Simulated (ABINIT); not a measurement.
**Elastic calculation of WC (part 1 of 2)**

WC (2 atoms in the cell), computed with Kohn-Sham DFT of a periodic cell, LDA, PseudoDojo NC SR LDA v0.4.1 standard, no spin polarisation (ABINIT 10.8.3).

The structure derives from a Materials Project entry.

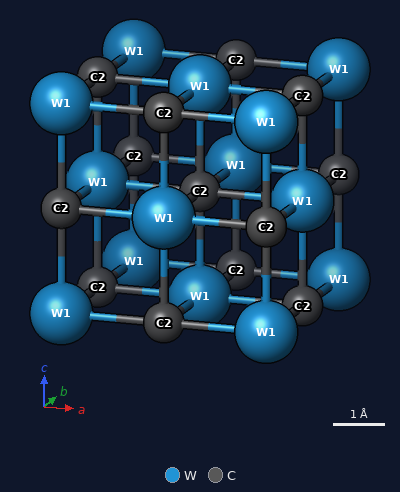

*The structure (ball-and-stick view of the cell 4 times as large as that of the calculation, set on its symmetry axes, seen slightly off an axis; atoms are numbered from 1 in the order of the input). An atom can appear more than once, as a periodic image.*

Near neighbours in the periodic cell (some may lie outside the picture): W has 6 C at 2.16 Å; C has 6 W at 2.16 Å.

## The input
```
# Datasets
ndtset 2

# Pseudopotentials
pp_dirpath "./"
pseudos "W.upf, C.upf"

# Structure
acell 3.0560690372 3.0560690372 3.0560690372 Angstrom
rprim
     0.0000000000     0.7071067812     0.7071067812
     0.7071067812     0.0000000000     0.7071067812
     0.7071067812     0.7071067812     0.0000000000
ntypat 2
znucl 74 6
natom 2
typat 1 2
chkprim 0
chksymtnons 0
tolsym 1.0e-6
xred
            0.0            0.0            0.0
            1/2            1/2            1/2

# Plane-wave basis
ecut 41.0
ecutsm 0.5

# k points
ngkpt 6 6 6
nshiftk 4
shiftk
     0.5000000000     0.5000000000     0.5000000000
     0.5000000000     0.0000000000     0.0000000000
     0.0000000000     0.5000000000     0.0000000000
     0.0000000000     0.0000000000     0.5000000000

# Exchange and correlation
ixc 7

# Bands and occupations
nband 17
occopt 3
tsmear 0.00183747

# SCF cycle
nstep 80

# Output
prteig 0
prtebands 0
prtwf 0
prtden 0
prtpot 0

# Dataset 1: ground state
kptopt1 1
tolvrs1 1.0e-15
prtwf1 1
tolwfr1 1.0e-14
nbdbuf1 4
nline1 6

# Dataset 2: response at q = 0 to atomic displacements, strain
rfphon2 1
rfstrs2 3
rfatpol2 1 2
rfdir2 1 1 1
getwfk2 1
kptopt2 2
nqpt2 1
qpt2 0.0 0.0 0.0
tolvrs2 1.0e-10
```

## File mrgddb.in
```
merged_DDB
WC
2
runo_DS1_DDB
runo_DS2_DDB
```

## File anaddb.abi
```
ddb_filepath "merged_DDB"
output_file "anaddb.abo"
outdata_prefix "ana"
asr 2
chneut 0
dipdip 0
dieflag 0
enunit 0
elaflag 5
instrflag 1
eivec 1
nph1l 1
qph1l 0.0 0.0 0.0 1.0
```

Run as:
```bash
mpirun --bind-to none -np 4 abinit run.abi > log 2>&1
mrgddb < mrgddb.in > mrgddb.log 2>&1
anaddb anaddb.abi > anaddb.log 2>&1
```

## Output
```
.Version 10.8.3 of ABINIT
 DATASET    1 : space group Fm -3 m (#225); Bravais cF (face-center cubic)
================================================================================
 Values of the parameters that define the memory need for DATASET  1.
     intxc =       0    ionmov =       0      iscf =       7    lmnmax =       8
     lnmax =       8     mgfft =      36  mpssoang =       4    mqgrid =    3001
     natom =       2  nloc_mem =       1    nspden =       1   nspinor =       1
    nsppol =       1      nsym =      48    n1xccc =    2501    ntypat =       2
    occopt =       3   xclevel =       1
       mpw =        1727          nfft =       46656          nkpt =          28
================================================================================
================================================================================

 DATASET    2 : space group Fm -3 m (#225); Bravais cF (face-center cubic)
================================================================================
 Values of the parameters that define the memory need for DATASET  2 (RF).
     intxc =       0      iscf =       7    lmnmax =       8     lnmax =       8
     mgfft =      36  mpssoang =       4    mqgrid =    3001     natom =       2
  nloc_mem =       1    nspden =       1   nspinor =       1    nsppol =       1
      nsym =      48    n1xccc =    2501    ntypat =       2    occopt =       3
   xclevel =       1
      nfft =       46656          nkpt =         432
================================================================================
================================================================================

--------------------------------------------------------------------------------
------------- Echo of variables that govern the present computation ------------
--------------------------------------------------------------------------------
 -outvars: echo values of preprocessed input variables --------
            acell      5.7751335022E+00  5.7751335022E+00  5.7751335022E+00 Bohr
              amu      1.83850000E+02  1.20110000E+01
          chkprim           0
      chksymtnons           0
             ecut      4.10000000E+01 Hartree
           ecutsm      5.00000000E-01 Hartree
           getwfk1          0
           getwfk2          1
              ixc           7
           jdtset        1    2
                       outvar_i_n : Printing only first  50 k-points.
           kptopt1          1
           kptopt2          2
         kptrlatt        6   -6    6     -6    6    6     -6   -6    6
          kptrlen      4.90036327E+01
            natom           2
            nband1         17
            nband2         17
           nbdbuf1          4
           nbdbuf2          2
           ndtset           2
            ngfft          36      36      36
             nkpt1         28
             nkpt2        432
            nline1          6
            nline2          4
             nqpt1          0
             nqpt2          1
            nstep          80
             nsym          48
           ntypat           2
                       prtocc : prtvol=0, do not print more k-points.
           occopt           3
        optdriver1          0
        optdriver2          1
           prtden           0
        prtebands           0
           prteig           0
            prtwf1          1
            prtwf2          0
           rfphon1          0
           rfphon2          1
           rfstrs1          0
           rfstrs2          3
            rprim      0.0000000000E+00  7.0710678120E-01  7.0710678120E-01
                       7.0710678120E-01  0.0000000000E+00  7.0710678120E-01
                       7.0710678120E-01  7.0710678120E-01  0.0000000000E+00
           shiftk      5.00000000E-01  5.00000000E-01  5.00000000E-01
          spgroup         225
           tolsym      1.00000000E-06
           tolvrs1     1.00000000E-15
           tolvrs2     1.00000000E-10
           tolwfr1     1.00000000E-14
           tolwfr2     0.00000000E+00
           tsmear      1.83747000E-03 Hartree
            typat      1  2
                       outvars : Printing only first  50 k-points.
           xangst      0.0000000000E+00  0.0000000000E+00  0.0000000000E+00
                       2.1609671400E+00  2.1609671400E+00  2.1609671400E+00
            xcart      0.0000000000E+00  0.0000000000E+00  0.0000000000E+00
                       4.0836360617E+00  4.0836360617E+00  4.0836360617E+00
             xred      0.0000000000E+00  0.0000000000E+00  0.0000000000E+00
                       5.0000000000E-01  5.0000000000E-01  5.0000000000E-01
            znucl       74.00000    6.00000

================================================================================

 chkinp: Checking input parameters for consistency, jdtset=   1.

 chkinp: Checking input parameters for consistency, jdtset=   2.

================================================================================
== DATASET  1 ==================================================================

--- !DatasetInfo
iteration_state: {dtset: 1, }
dimensions: {natom: 2, nkpt: 28, mband: 17, nsppol: 1, nspinor: 1, nspden: 1, mpw: 1727, }
cutoff_energies: {ecut:  41.0, pawecutdg:  -1.0, }
electrons: {nelect:   1.80000000E+01, charge:   0.00000000E+00, occopt:   3.00000000E+00, tsmear:   1.83747000E-03, }
meta: {optdriver: 0, ionmov: 0, optcell: 0, iscf: 7, paral_kgb: 0, }
...

 Exchange-correlation functional for the present dataset will be:
  LDA: Perdew-Wang 92 LSD fit to Ceperley-Alder data - ixc=7
  J.P.Perdew and Y.Wang, PRB 45, 13244 (1992)

 Real(R)+Recip(G) space primitive vectors, cartesian coordinates (Bohr,Bohr^-1):
 R(1)=  0.0000000  4.0836361  4.0836361  G(1)= -0.1224399  0.1224399  0.1224399
 R(2)=  4.0836361  0.0000000  4.0836361  G(2)=  0.1224399 -0.1224399  0.1224399
 R(3)=  4.0836361  4.0836361  0.0000000  G(3)=  0.1224399  0.1224399 -0.1224399
 Unit cell volume ucvol=  1.3619811E+02 bohr^3
 Angles (23,13,12)=  6.00000000E+01  6.00000000E+01  6.00000000E+01 degrees

 getcut: wavevector=  0.0000  0.0000  0.0000  ngfft=  36  36  36
         ecut(hartree)=     41.000   => boxcut(ratio)=   2.16264

--- Pseudopotential description ------------------------------------------------
- pspini: atom type   1  psp file is ./W.upf
  74.00000  14.00000  180309                  znucl, zion, pspdat
12 -1012 3 -1 1380                            pspcod,pspxc,lmax,lloc,mmax
     nproj     2     2     2     2

- pspini: atom type   2  psp file is ./C.upf
   6.00000   4.00000  180309                  znucl, zion, pspdat
12 -1012 1 -1 1234                            pspcod,pspxc,lmax,lloc,mmax
     nproj     2     2     0     0

   2.81287878E+02                                ecore*ucvol(ha*bohr**3)
--------------------------------------------------------------------------------

================================================================================

--- !BeginCycle
iteration_state: {dtset: 1, }
solver: {iscf: 7, nstep: 80, nline: 6, wfoptalg: 0, }
tolerances: {tolwfr: 1.00E-14, tolvrs: 1.00E-15, }
...

     iter   Etot(hartree)      deltaE(h)  residm     vres2
 ETOT  1  -81.749656091481    -8.175E+01 5.498E-02 9.755E+02
 ETOT  2  -81.629891016455     1.198E-01 5.374E-05 1.804E+03
 ETOT  3  -81.943274812721    -3.134E-01 5.291E-03 8.601E-01
 ETOT  4  -81.943381695268    -1.069E-04 3.649E-06 2.723E-01
 ETOT  5  -81.943405660484    -2.397E-05 3.669E-06 7.180E-02
 ETOT  6  -81.943417444147    -1.178E-05 2.367E-07 7.271E-03
 ETOT  7  -81.943418711182    -1.267E-06 4.660E-08 8.450E-05
 ETOT  8  -81.943418726641    -1.546E-08 5.359E-10 1.742E-07
 ETOT  9  -81.943418726672    -3.135E-11 1.232E-12 3.953E-10
 ETOT 10  -81.943418726671     7.674E-13 9.590E-15 2.916E-11
 ETOT 11  -81.943418726672    -1.194E-12 9.549E-15 3.087E-12
 ETOT 12  -81.943418726670     2.160E-12 9.348E-15 9.312E-14
 ETOT 13  -81.943418726671    -1.165E-12 9.170E-15 1.914E-16

 At SCF step   13  max residual=  9.17E-15 < tolwfr=  1.00E-14 AND vres2   =  1.91E-16 < tolvrs=  1.00E-15 =>converged.

 Cartesian components of stress tensor (hartree/bohr^3)
  sigma(1 1)=  9.75662586E-06  sigma(3 2)=  0.00000000E+00
  sigma(2 2)=  9.75662586E-06  sigma(3 1)=  0.00000000E+00
  sigma(3 3)=  9.75662586E-06  sigma(2 1)=  0.00000000E+00

--- !ResultsGS
iteration_state: {dtset: 1, }
comment   : Summary of ground state results
lattice_vectors:
- [  0.0000000,   4.0836361,   4.0836361, ]
- [  4.0836361,   0.0000000,   4.0836361, ]
- [  4.0836361,   4.0836361,   0.0000000, ]
lattice_lengths: [   5.77513,    5.77513,    5.77513, ]
lattice_angles: [ 60.000,  60.000,  60.000, ] # degrees, (23, 13, 12)
lattice_volume:   1.3619811E+02
convergence: {deltae: -1.165E-12, res2:  1.914E-16, residm:  9.170E-15, diffor: null, }
etotal    :  -8.19434187E+01
entropy   :   0.00000000E+00
fermie    :   7.04023829E-01
cartesian_stress_tensor: # hartree/bohr^3
- [  9.75662586E-06,   0.00000000E+00,   0.00000000E+00, ]
- [  0.00000000E+00,   9.75662586E-06,   0.00000000E+00, ]
- [  0.00000000E+00,   0.00000000E+00,   9.75662586E-06, ]
pressure_GPa:  -2.8705E-01
xred      :
- [  0.0000E+00,   0.0000E+00,   0.0000E+00,  W]
- [  5.0000E-01,   5.0000E-01,   5.0000E-01,  C]
cartesian_forces: # hartree/bohr
- [ -0.00000000E+00,  -0.00000000E+00,  -0.00000000E+00, ]
- [ -0.00000000E+00,  -0.00000000E+00,  -0.00000000E+00, ]
force_length_stats: {min:   0.00000000E+00, max:   0.00000000E+00, mean:   0.00000000E+00, }
...

 Integrated electronic density in atomic spheres:
 ------------------------------------------------
 Atom  Sphere_radius  Integrated_density
    1        2.00000         10.22740600
    2        2.00000          4.19832315
================================================================================

 ----iterations are completed or convergence reached----

 Mean square residual over all n,k,spin=   46.606E-16; max=  91.702E-16
 reduced coordinates (array xred) for    2 atoms
       0.000000000000      0.000000000000      0.000000000000
       0.500000000000      0.500000000000      0.500000000000
 rms dE/dt=  0.0000E+00; max dE/dt=  0.0000E+00; dE/dt below (all hartree)
    1       0.000000000000      0.000000000000      0.000000000000
    2       0.000000000000      0.000000000000      0.000000000000

 cartesian coordinates (angstrom) at end:
    1      0.00000000000000     0.00000000000000     0.00000000000000
    2      2.16096714001947     2.16096714001947     2.16096714001947

 cartesian forces (hartree/bohr) at end:
    1     -0.00000000000000    -0.00000000000000    -0.00000000000000
    2     -0.00000000000000    -0.00000000000000    -0.00000000000000
 frms,max,avg= 0.0000000E+00 0.0000000E+00   0.000E+00  0.000E+00  0.000E+00 h/b

 cartesian forces (eV/Angstrom) at end:
    1     -0.00000000000000    -0.00000000000000    -0.00000000000000
    2     -0.00000000000000    -0.00000000000000    -0.00000000000000
 frms,max,avg= 0.0000000E+00 0.0000000E+00   0.000E+00  0.000E+00  0.000E+00 e/A
 length scales=  5.775133502175  5.775133502175  5.775133502175 bohr
              =  3.056069037200  3.056069037200  3.056069037200 angstroms
 Fermi (or HOMO) energy (hartree) =   0.70402   Average Vxc (hartree)=  -0.53652
 Eigenvalues (hartree) for nkpt=  28  k points:
 kpt#   1, nband= 17, wtk=  0.02778, kpt= -0.0833 -0.1667  0.0000 (reduced coord)
  -2.05933   -0.74110   -0.73717   -0.73677    0.14764    0.52552    0.55640    0.57228
   0.60809    0.66565    0.71089    0.75540    0.82580    1.01627    1.12733    1.41778
   1.44299
      occupation numbers for kpt#   1
   2.00000    2.00000    2.00000    2.00000    2.00000    2.00000    2.00000    2.00000
   2.00000    2.00000    0.04668    0.00000    0.00000    0.00000    0.00000    0.00000
   0.00000
 prteigrs : prtvol=0 or 1, do not print more k-points.

--- !EnergyTerms
iteration_state     : {dtset: 1, }
comment             : Components of total free energy in Hartree
kinetic             :  2.46106954166821E+01
hartree             :  8.28894723121288E+00
xc                  : -1.86709043583688E+01
Ewald energy        : -6.69771268961605E+01
psp_core            :  2.06528471454302E+00
local_psp           : -4.37138136419442E+01
non_local_psp       :  1.24537497555230E+01
internal            : -8.19431677785126E+01
'-kT*entropy'       : -2.50948158826430E-04
total_energy        : -8.19434187266714E+01
total_energy_eV     : -2.22979401728761E+03
band_energy         : -3.94384227093434E+00
...

 Cartesian components of stress tensor (hartree/bohr^3)
  sigma(1 1)=  9.75662586E-06  sigma(3 2)=  0.00000000E+00
  sigma(2 2)=  9.75662586E-06  sigma(3 1)=  0.00000000E+00
  sigma(3 3)=  9.75662586E-06  sigma(2 1)=  0.00000000E+00

-Cartesian components of stress tensor (GPa)         [Pressure= -2.8705E-01 GPa]
- sigma(1 1)=  2.87049843E-01  sigma(3 2)=  0.00000000E+00
- sigma(2 2)=  2.87049843E-01  sigma(3 1)=  0.00000000E+00
- sigma(3 3)=  2.87049843E-01  sigma(2 1)=  0.00000000E+00

================================================================================
== DATASET  2 ==================================================================

--- !DatasetInfo
iteration_state: {dtset: 2, }
dimensions: {natom: 2, nkpt: 432, mband: 17, nsppol: 1, nspinor: 1, nspden: 1, mpw: 1727, }
cutoff_energies: {ecut:  41.0, pawecutdg:  -1.0, }
electrons: {nelect:   1.80000000E+01, charge:   0.00000000E+00, occopt:   3.00000000E+00, tsmear:   1.83747000E-03, }
meta: {optdriver: 1, rfphon: 1, rfstrs: 3, }
...

 mkfilename : getwfk/=0, take file _WFK from output of DATASET   1.

 Exchange-correlation functional for the present dataset will be:
  LDA: Perdew-Wang 92 LSD fit to Ceperley-Alder data - ixc=7
  J.P.Perdew and Y.Wang, PRB 45, 13244 (1992)

 Real(R)+Recip(G) space primitive vectors, cartesian coordinates (Bohr,Bohr^-1):
 R(1)=  0.0000000  4.0836361  4.0836361  G(1)= -0.1224399  0.1224399  0.1224399
 R(2)=  4.0836361  0.0000000  4.0836361  G(2)=  0.1224399 -0.1224399  0.1224399
 R(3)=  4.0836361  4.0836361  0.0000000  G(3)=  0.1224399  0.1224399 -0.1224399
 Unit cell volume ucvol=  1.3619811E+02 bohr^3
 Angles (23,13,12)=  6.00000000E+01  6.00000000E+01  6.00000000E+01 degrees
 setup1 : take into account q-point for computing boxcut.

 getcut: wavevector=  0.0000  0.0000  0.0000  ngfft=  36  36  36
         ecut(hartree)=     41.000   => boxcut(ratio)=   2.16264
--------------------------------------------------------------------------------

 symkchk : k-point set has full space-group symmetry.

 ==>  initialize data related to q vector <==

 The list of irreducible perturbations for this q vector is:
    1)    idir= 1    ipert=   1
    2)    idir= 1    ipert=   2
    3)    idir= 1    ipert=   5
    4)    idir= 2    ipert=   5
    5)    idir= 3    ipert=   5
    6)    idir= 1    ipert=   6
    7)    idir= 2    ipert=   6
    8)    idir= 3    ipert=   6

================================================================================

 The perturbation idir=   2  ipert=   1 is
 symmetric of a previously calculated perturbation.
 So, its SCF calculation is not needed.
```
